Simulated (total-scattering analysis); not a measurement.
# Pair distribution function of liquid Pd

The sample is liquid Pd at 2160 K, 600 atoms in a periodic box. The method: classical molecular dynamics, EAM universal-3 functions (Foiles, Baskes and Daw, Phys. Rev. B 33, 7983 (1986)). The density is 10.52 g/cm³. All curves are averages over 8.4 ps. How it was made: 600 atoms placed at random at 10.5 g/cm³, melted at 2470 K for 8 ps, cooled at 50 K/ps.

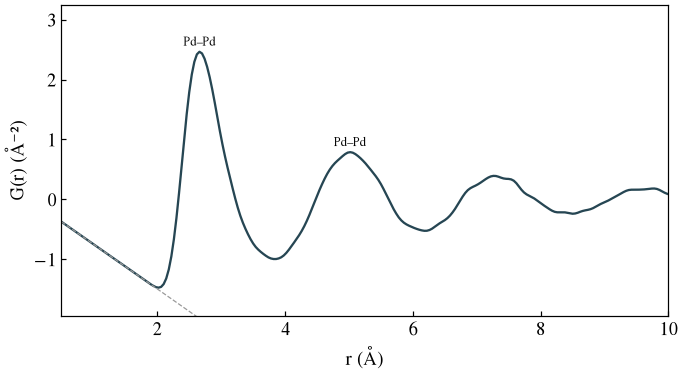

The first peak marks the nearest neighbours, whose g(r) is highest at 2.66 Å; up to the first minimum of g(r), at 3.80 Å, there are 13.0 of them. g(r) is still 0.7 there, so the count depends on where the shell is taken to end. Further peaks are lower, because the order fades with distance. The dashed line is −4πρ₀r, with 0.0595 atoms per Å³; G(r) runs along it at small r, where there are no pairs. The curve includes the broadening of a measurement up to Q = 30 Å⁻¹ with a Lorch window.

Values given without a source come from calculations.

Measured cost: 26 s on 1 thread of Arm Neoverse V2, shared host (LAMMPS, dynamics of 46279 steps in all, Pd, 600 atoms).
